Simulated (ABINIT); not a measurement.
# Excitons of GaAs (F-43m): kernels and approximations, part 2 of 4

Aim: the absorption spectrum of GaAs (F-43m) with electron-hole interaction, and what each part of the kernel does.

ABINIT 10.8.3; PBE and many-body steps on it, plane waves. Known limits of the many-body steps: not at the basis limit; screening runs away on this mesh; no spin-orbit coupling; coarse k mesh; bindings not settled in the k mesh.

So far. Step 4 (Self-energy, 4×4×4 mesh, 124 bands, screening to 163.3 …): The gap on the mesh goes from 0.51 eV to 1.13 eV, a correction of +0.63 eV. Step 5 (Excitons): The lowest state lies at 1.122 eV, 0.011 eV under the direct gap.

## 6. Model screening

Level of this step: Bethe-Salpeter equation on PBE with a scissors shift, plane waves, norm-conserving pseudopotentials (ABINIT).

The input, run.abi:

```
acell 3*1.0 Angstrom
rprim 
  0.000000000000 2.826850000000 2.826850000000
  2.826850000000 0.000000000000 2.826850000000
  2.826850000000 2.826850000000 0.000000000000
ntypat 2
znucl 31 33
natom 2
typat 1 2
xred 
  0.000000000000 0.000000000000 0.000000000000
  0.250000000000 0.250000000000 0.250000000000
pp_dirpath "pseudos"
pseudos "Ga.upf, As.upf"
ecut 45
ngkpt 4 4 4
nshiftk 1
shiftk 0 0 0
kptopt 1
chksymbreak 0
istwfk *1
occopt 1
irdwfk 1
optdriver 99
bs_calctype 1
mbpt_sciss 0.625 eV
bs_loband 20
nband 23
bs_exchange_term 1
bs_coulomb_term 21
bs_coupling 0
bs_algorithm 1
bs_freq_mesh 0 4 0.05 eV
zcut 0.1 eV
ecuteps 3
ecutwfn 22.5
inclvkb 2
mdf_epsinf 140.68
irdden 1
indata_prefix "in"
outdata_prefix "out"
tmpdata_prefix "tmp"
```

Command:

```
$ OMP_NUM_THREADS=1 mpirun -n 4 abinit run.abi > log
```

Numbers of over 12 decimals in the logs are rounded to 6 here.

Log:

```text
.Version 10.8.3 of ABINIT. v10.8.2 released Aug 2026.

 Symmetries : space group F-4 3 m (#216); Bravais cF (face-center cubic)
[... echo of the input left out ...]
== DATASET  1 ==================================================================
-   mpi_nproc: 4, omp_nthreads: 1 (-1 if OMP is not activated)

--- !DatasetInfo
iteration_state: {dtset: 1, }
dimensions: {natom: 2, nkpt: 8, mband: 23, nsppol: 1, nspinor: 1, nspden: 1, mpw: 1588, }
cutoff_energies: {ecut:  22.5, pawecutdg:  -1.0, }
electrons: {nelect:   4.40000000E+01, charge:   0.00000000E+00, occopt:   1.00000000E+00, tsmear:   1.00000000E-02, }

 Exciton: Calculation of dielectric properties by solving the Bethe-Salpeter equation
 in frequency domain and reciprocal space on a transitions basis set.
 Based on a program developed by L. Reining, V. Olevano, F. Sottile,
 S. Albrecht, and G. Onida. Incorporated in ABINIT by M. Giantomassi.

.Using double precision arithmetic ; gwpc =  8

[... cell and pseudopotentials left out ...]
--------------------------------------------------------------------------------

 ==== K-mesh for the wavefunctions ====
 Number of points in the irreducible wedge :     8
[... list of points left out ...]
 Together with 24 symmetry operations and time-reversal symmetry
 yields    64 points in the full Brillouin Zone.

 ==== Q-mesh for the screening function ====
 Number of points in the irreducible wedge :     8
[... list of points left out ...]
 Together with 24 symmetry operations and time-reversal symmetry
 yields    64 points in the full Brillouin Zone.

 vcoul_init : cutoff-mode = AUXILIARY_FUNCTION
 q-points for optical limit:   1
     1)      0.000010    0.000020    0.000030
 setmesh: FFT mesh size selected  =    24x   24x   24
[...]
q = (  0.850201  0.850201  0.000000) [r.l.u.]
 Number of electrons calculated from density =   43.3868; Expected =   44.0000
 average of density, n =  0.142306
 r_s =    1.1882
 omega_plasma =   36.3887 [eV]

. Writing resonant excitonic Hamiltonian on file out_BSR; file size=   0.00 [Gb].
 Direct diagonalization of the resonant excitonic Hamiltonian, Matrix size= 192
. Using LAPACK sequential version.
 Excitonic eigenvalues in eV up to n=   32
   1.12741   1.12741   1.12742   2.73013   2.73067   2.73069   2.73175   2.73297
   2.73298   2.74027   2.74027   2.74038   2.74059   2.74060   2.74084   2.74084
   2.74086   2.74795   2.74806   2.75272   2.75306   2.75351   2.75362   2.75362
   2.75377   2.76312   2.76338   4.28583   4.28585   4.28590   4.28912   4.28918

 First excitonic eigenvalue=    1.13 [eV]
 Last  excitonic eigenvalue=   12.01 [eV]

 GW  direct gap       1.13  0.00 [eV]
 EXC direct gap       1.13  0.00 [eV]
 EXC binding energy   0.01  0.00 [eV]

 Excitonic eigenvalues up to the GW energy gap [eV]
  1 (  1.13  0.00)
  2 (  1.13  0.00)
  3 (  1.13  0.00)

 Macroscopic dielectric function:
 omega [eV] <KS_RPA_nlf>  <GW_RPA_nlf>  <BSE>
   0.0000 149.0239   0.0000  76.6645   0.0000  77.6824   0.0000
   0.0500 150.0448   4.8471  76.7788   0.4719  77.7996   0.4842
   0.1000 153.1848  10.2157  77.1239   0.9544  78.1536   0.9794
[...]
0.4000 225.8625 150.7962  84.8828   4.8380  86.1209   4.9759
   0.4500 202.3343 247.1214  87.4249   5.8534  88.7348   6.0248

 Writing KS-RPA macroscopic dielectric function without local fields to file: out_RPA_NLF_MDF
 Writing GW-RPA macroscopic dielectric function without local fields to file: out_GW_NLF_MDF
 Writing EXC Macroscopic dielectric function to file: out_EXC_MDF

== END DATASET(S) ==============================================================
================================================================================

 -outvars: echo values of variables after computation  --------
           etotal      0.0000000000E+00
            nband          23
             nkpt           8
          spgroup         216
 [... the other variables as echoed above ...]

 Calculation completed.
```

Wall time 4.5 s (4 MPI ranks of Arm Neoverse V1, shared host); peak memory 0.39 GiB.

This step gave:

```yaml
direct_gap_of_the_transition_levels: 1.133 eV
transitions_in_the_window: 192
first_strong_exciton_over_a_fiftieth_of_the_strongest_listed: 1.127 eV
lowest_state: 1.127 eV
binding_of_the_lowest_state_below_the_direct_gap: 0.005590 eV
coulomb_term_of_one_mesh_cell: 0.02041 eV
```

The binding is 0.27 times the screened Coulomb term of one mesh cell (0.02 eV), so it is not shown settled.

The lowest state lies at 1.127 eV, 0.006 eV under the direct gap.

The ε₂ has structure finer than the step of the table below, so its rows give means over 0.2 eV, whole bins alone (the curve runs from 0 to 3.95 eV). Peaks (eV: height): BSE 1.15: 321, 2.75: 162; no electron-hole interaction 1.15: 324, 2.75: 160; Kohn-Sham, no shift 0.50: 329, 2.15: 154.

Mean over the three Cartesian directions of q; broadening 0.1 eV; transition window only. Limits: finite bands, cutoff and mesh; no spin-orbit coupling; coarse k mesh; exciton not shown settled in the k mesh. Table of ε₂ by photon energy; means over each step:

| photon energy (eV) | BSE | no electron-hole interaction | Kohn-Sham, no shift |
| --- | --- | --- | --- |
| 0.2 | 2.09 | 2.03 | 28.6 |
| 0.4 | 5.10 | 4.96 | 171 |
| 0.6 | 11.3 | 10.9 | 192 |
| 0.8 | 30.9 | 29.6 | 37.8 |
| 1.0 | 151 | 143 | 13.5 |
| 1.2 | 219 | 222 | 7.66 |
| 1.4 | 45.4 | 46.6 | 6.30 |
| 1.6 | 16.0 | 16.1 | 7.83 |
| 1.8 | 9.02 | 8.93 | 16.2 |
| 2.0 | 7.24 | 7.00 | 71.6 |
| 2.2 | 8.54 | 7.96 | 106 |
| 2.4 | 16.8 | 14.7 | 22.6 |
| 2.6 | 71.5 | 58.2 | 8.21 |
| 2.8 | 112 | 117 | 4.70 |
| 3.0 | 24.4 | 27.2 | 3.65 |
| 3.2 | 8.77 | 9.24 | 3.84 |
| 3.4 | 4.97 | 5.14 | 6.30 |
| 3.6 | 3.75 | 3.86 | 20.2 |
| 3.8 | 3.73 | 3.87 | 27.7 |

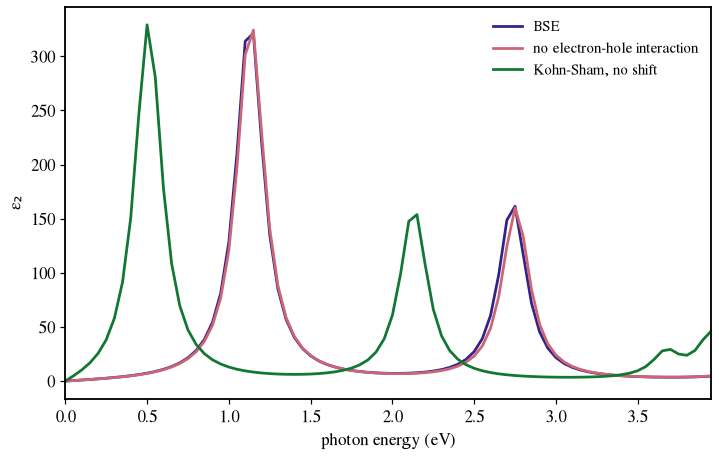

ε₂ against photon energy.

## 7. Empty states on the mesh, 6×6×6 mesh, 34 bands

This step: DFT, PBE, plane waves, norm-conserving pseudopotentials.

The input, run.abi:

```
acell 3*1.0 Angstrom
rprim 
  0.000000000000 2.826850000000 2.826850000000
  2.826850000000 0.000000000000 2.826850000000
  2.826850000000 2.826850000000 0.000000000000
ntypat 2
znucl 31 33
natom 2
typat 1 2
xred 
  0.000000000000 0.000000000000 0.000000000000
  0.250000000000 0.250000000000 0.250000000000
pp_dirpath "pseudos"
pseudos "Ga.upf, As.upf"
ecut 45
ngkpt 6 6 6
nshiftk 1
shiftk 0 0 0
kptopt 1
chksymbreak 0
iscf -2
irdden 1
istwfk *1
nband 34
nbdbuf 4
tolwfr 1e-09
nstep 60
prtvol 0
indata_prefix "in"
outdata_prefix "out"
tmpdata_prefix "tmp"
```

Log:

```text
.Version 10.8.3 of ABINIT. v10.8.2 released Aug 2026.

 Symmetries : space group F-4 3 m (#216); Bravais cF (face-center cubic)
[... echo of the input left out ...]
== DATASET  1 ==================================================================
-   mpi_nproc: 4, omp_nthreads: 1 (-1 if OMP is not activated)

--- !DatasetInfo
iteration_state: {dtset: 1, }
dimensions: {natom: 2, nkpt: 16, mband: 34, nsppol: 1, nspinor: 1, nspden: 1, mpw: 4477, }
cutoff_energies: {ecut:  45.0, pawecutdg:  -1.0, }
[...]
-0.33402   -0.33402   -0.25960    0.20824    0.20824    0.20824    0.22690    0.34556
   0.34556    0.34556    0.48736    0.58188    0.58188    0.63342    0.63342    0.63342
   0.74324    1.15301
 prteigrs : prtvol=0 or 1, do not print more k-points.

== END DATASET(S) ==============================================================
================================================================================

 -outvars: echo values of variables after computation  --------
            nband          34
             nkpt          16
          spgroup         216
 [... the other variables as echoed above ...]

 Calculation completed.
```

Wall time 13 s (4 MPI ranks); peak memory 0.3 GiB; 51 s of CPU time.

Numbers from this step:

| Quantity | Value |
| --- | --- |
| gap | 0.5078 eV |
| k of the valence top | 0, 0, 0 |
| k of the conduction bottom | 0, 0, 0 |
| least direct gap | 0.5078 eV |
| k points computed | 16 |
| lowest point of the top converged band, above the valence top | 10.84 eV |

On this mesh the gap is 0.508 eV.

## 8. k mesh (6×6×6)

This step: Bethe-Salpeter equation on PBE with a scissors shift, plane waves, norm-conserving pseudopotentials.

Changes to run.abi since step 7:

```diff
@@ -20,10 +20,21 @@
 chksymbreak 0
-iscf -2
+istwfk *1
+occopt 1
+irdwfk 1
+optdriver 99
+bs_calctype 1
+mbpt_sciss 0.625 eV
+bs_loband 20
+nband 23
+bs_exchange_term 1
+bs_coulomb_term 21
+bs_coupling 0
+bs_algorithm 1
+bs_freq_mesh 0 4 0.05 eV
+zcut 0.1 eV
+ecuteps 3
+ecutwfn 22.5
+inclvkb 2
+mdf_epsinf 140.68
 irdden 1
-istwfk *1
-nband 34
-nbdbuf 4
-tolwfr 1e-09
-nstep 60
-prtvol 0
 indata_prefix "in"
```

Log:

```text
.Version 10.8.3 of ABINIT. v10.8.2 released Aug 2026.

 Symmetries : space group F-4 3 m (#216); Bravais cF (face-center cubic)
[... echo of the input left out ...]
== DATASET  1 ==================================================================
-   mpi_nproc: 4, omp_nthreads: 1 (-1 if OMP is not activated)

--- !DatasetInfo
iteration_state: {dtset: 1, }
dimensions: {natom: 2, nkpt: 16, mband: 23, nsppol: 1, nspinor: 1, nspden: 1, mpw: 1588, }
cutoff_energies: {ecut:  22.5, pawecutdg:  -1.0, }
electrons: {nelect:   4.40000000E+01, charge:   0.00000000E+00, occopt:   1.00000000E+00, tsmear:   1.00000000E-02, }

 Exciton: Calculation of dielectric properties by solving the Bethe-Salpeter equation
 in frequency domain and reciprocal space on a transitions basis set.
 Based on a program developed by L. Reining, V. Olevano, F. Sottile,
 S. Albrecht, and G. Onida. Incorporated in ABINIT by M. Giantomassi.

.Using double precision arithmetic ; gwpc =  8

[... cell and pseudopotentials left out ...]
--------------------------------------------------------------------------------

 ==== K-mesh for the wavefunctions ====
 Number of points in the irreducible wedge :    16
[... list of points left out ...]
 Together with 24 symmetry operations and time-reversal symmetry
 yields   216 points in the full Brillouin Zone.

 ==== Q-mesh for the screening function ====
 Number of points in the irreducible wedge :    16
[... list of points left out ...]
 Together with 24 symmetry operations and time-reversal symmetry
 yields   216 points in the full Brillouin Zone.

 vcoul_init : cutoff-mode = AUXILIARY_FUNCTION
 q-points for optical limit:   1
     1)      0.000010    0.000020    0.000030
 setmesh: FFT mesh size selected  =    24x   24x   24
[...]
q = (  0.850201  0.850201  0.000000) [r.l.u.]
 Number of electrons calculated from density =   43.3929; Expected =   44.0000
 average of density, n =  0.142326
 r_s =    1.1882
 omega_plasma =   36.3913 [eV]

. Writing resonant excitonic Hamiltonian on file out_BSR; file size=   0.00 [Gb].
 Direct diagonalization of the resonant excitonic Hamiltonian, Matrix size= 648
. Using LAPACK sequential version.
 Excitonic eigenvalues in eV up to n=   32
   1.12347   1.12347   1.12347   2.62052   2.62054   2.62054   2.62121   2.62121
   2.62121   2.62293   2.62293   2.62293   2.62309   2.62310   2.62358   2.62358
   2.62358   2.62821   2.62821   2.74896   2.74918   2.74919   2.74948   2.75108
   2.75114   2.75214   2.75216   2.75428   2.75431   2.75456   2.75457   2.75458

 First excitonic eigenvalue=    1.12 [eV]
 Last  excitonic eigenvalue=   10.79 [eV]

 GW  direct gap       1.13  0.00 [eV]
 EXC direct gap       1.12  0.00 [eV]
 EXC binding energy   0.01  0.00 [eV]

 Excitonic eigenvalues up to the GW energy gap [eV]
  1 (  1.12  0.00)
  2 (  1.12  0.00)
  3 (  1.12  0.00)

 Macroscopic dielectric function:
 omega [eV] <KS_RPA_nlf>  <GW_RPA_nlf>  <BSE>
   0.0000  52.5160   0.0000  29.6928   0.0000  30.1003   0.0000
   0.0500  52.8212   1.4472  29.7280   0.1453  30.1368   0.1504
   0.1000  53.7598   3.0490  29.8343   0.2938  30.2468   0.3042
[...]
0.4000  75.4637  44.7745  32.2166   1.4789  32.7165   1.5374
   0.4500  68.5424  73.3289  32.9940   1.7860  33.5242   1.8591

 Writing KS-RPA macroscopic dielectric function without local fields to file: out_RPA_NLF_MDF
 Writing GW-RPA macroscopic dielectric function without local fields to file: out_GW_NLF_MDF
 Writing EXC Macroscopic dielectric function to file: out_EXC_MDF

== END DATASET(S) ==============================================================
================================================================================

 -outvars: echo values of variables after computation  --------
           etotal      0.0000000000E+00
            nband          23
             nkpt          16
          spgroup         216
 [... the other variables as echoed above ...]

 Calculation completed.
```

Run time: 19 s. Hardware: 4 MPI ranks; peak memory 0.58 GiB.

Numbers from this step:

```
direct gap of the transition levels                            : 1.133 eV
transitions in the window                                      : 648
first strong exciton (over a fiftieth of the strongest listed) : 1.123 eV
lowest state                                                   : 1.123 eV
binding of the lowest state below the direct gap               : 0.009510 eV
Coulomb term of one mesh cell                                  : 0.01360 eV
```

The binding is 0.70 times the screened Coulomb term of one mesh cell (0.01 eV), so it is not shown settled.

The lowest state lies at 1.123 eV, 0.010 eV under the direct gap.

The ε₂ has structure finer than the step of the table below, so its rows give means over 0.2 eV, whole bins alone (the curve runs from 0 to 3.95 eV). Peaks (eV: height): BSE 1.10: 94.9, 2.75: 61.6, 3.70: 16.4; no electron-hole interaction 1.15: 96.3, 2.75: 61.5, 3.75: 16.2; Kohn-Sham, no shift 0.50: 97.6, 2.10: 59.7.

Mean over the three Cartesian directions of q; broadening 0.1 eV; transition window only. Limits: finite bands, cutoff and mesh; no spin-orbit coupling; exciton not shown settled in the k mesh. Table of ε₂ by photon energy; means over each step:

| photon energy (eV) | BSE | no electron-hole interaction | Kohn-Sham, no shift |
| --- | --- | --- | --- |
| 0.2 | 0.648 | 0.625 | 8.53 |
| 0.4 | 1.58 | 1.51 | 50.7 |
| 0.6 | 3.47 | 3.31 | 57.0 |
| 0.8 | 9.48 | 8.87 | 11.4 |
| 1.0 | 46.4 | 42.5 | 4.36 |
| 1.2 | 63.8 | 66.1 | 2.82 |
| 1.4 | 13.4 | 14.1 | 2.82 |
| 1.6 | 5.05 | 5.14 | 4.34 |
| 1.8 | 3.22 | 3.20 | 11.8 |
| 2.0 | 3.10 | 2.98 | 44.9 |
| 2.2 | 4.53 | 4.19 | 41.8 |
| 2.4 | 11.7 | 10.1 | 9.90 |
| 2.6 | 45.2 | 40.3 | 4.40 |
| 2.8 | 44.8 | 46.7 | 4.00 |
| 3.0 | 10.8 | 11.7 | 9.71 |
| 3.2 | 4.65 | 4.75 | 11.3 |
| 3.4 | 4.04 | 3.93 | 9.68 |
| 3.6 | 9.33 | 8.43 | 23.5 |
| 3.8 | 11.9 | 12.3 | 25.2 |

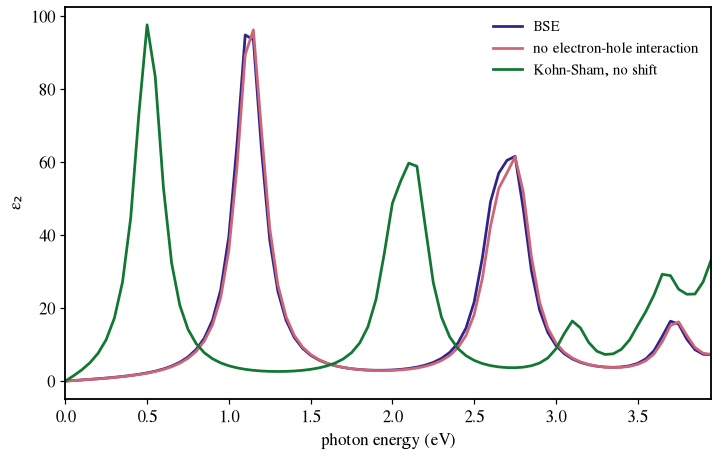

ε₂ against photon energy.

The window of bands is narrower than in the first exciton run, so this row is not like for like with it.

## 9. Empty states on the mesh, 8×8×8 mesh, 34 bands

This step: DFT, PBE, plane waves, norm-conserving pseudopotentials.

The input, run.abi:

```
acell 3*1.0 Angstrom
rprim 
  0.000000000000 2.826850000000 2.826850000000
  2.826850000000 0.000000000000 2.826850000000
  2.826850000000 2.826850000000 0.000000000000
ntypat 2
znucl 31 33
natom 2
typat 1 2
xred 
  0.000000000000 0.000000000000 0.000000000000
  0.250000000000 0.250000000000 0.250000000000
pp_dirpath "pseudos"
pseudos "Ga.upf, As.upf"
ecut 45
ngkpt 8 8 8
nshiftk 1
shiftk 0 0 0
kptopt 1
chksymbreak 0
iscf -2
irdden 1
istwfk *1
nband 34
nbdbuf 4
tolwfr 1e-09
nstep 60
prtvol 0
indata_prefix "in"
outdata_prefix "out"
tmpdata_prefix "tmp"
```

Log:

```text
.Version 10.8.3 of ABINIT. v10.8.2 released Aug 2026.

 Symmetries : space group F-4 3 m (#216); Bravais cF (face-center cubic)
[... echo of the input left out ...]
== DATASET  1 ==================================================================
-   mpi_nproc: 4, omp_nthreads: 1 (-1 if OMP is not activated)

--- !DatasetInfo
iteration_state: {dtset: 1, }
dimensions: {natom: 2, nkpt: 29, mband: 34, nsppol: 1, nspinor: 1, nspden: 1, mpw: 4477, }
cutoff_energies: {ecut:  45.0, pawecutdg:  -1.0, }
[...]
-0.33402   -0.33402   -0.25960    0.20824    0.20824    0.20824    0.22690    0.34556
   0.34556    0.34556    0.48736    0.58188    0.58188    0.63342    0.63342    0.63342
   0.74324    1.15301
 prteigrs : prtvol=0 or 1, do not print more k-points.

== END DATASET(S) ==============================================================
================================================================================

 -outvars: echo values of variables after computation  --------
            nband          34
             nkpt          29
          spgroup         216
 [... the other variables as echoed above ...]

 Calculation completed.
```

It took 22 s on 4 MPI ranks; peak memory 0.33 GiB; 89 s of CPU time.

This step gave:

```
gap                                                           : 0.5078 eV
k of the valence top                                          : 0, 0, 0
k of the conduction bottom                                    : 0, 0, 0
least direct gap                                              : 0.5078 eV
k points computed                                             : 29
lowest point of the top converged band, above the valence top : 10.91 eV
```

On this mesh the gap is 0.508 eV.

(Continued in part 3 of 4.)

[Paths, hosts, dates, memory and timing lines, banners, echoed tables and standing remarks are left out of the program output.]

[Logs are printed without paths, hosts, clocks, repeated set-up lines and the standing remarks that a program may print on its own settings, such as how far it seeks lower states.]

[Runs of the session that timed out or met a known fault of the program may be left out.]

[Hosts, paths, dates, database ids (printed as entryN), source tags and the programs' standing remarks are cut or masked in the printed files.]

[G0W0 gaps are taken among the corrected bands and points alone; a level outside them can change the order at an edge.]

[Where the unnamed code stands beside ABINIT at settings called matched, ABINIT's density can come from a denser mesh and the files from another edition; pairs whose starting gaps differed by over 0.03 eV were left out, so agreement reads better than it is.]
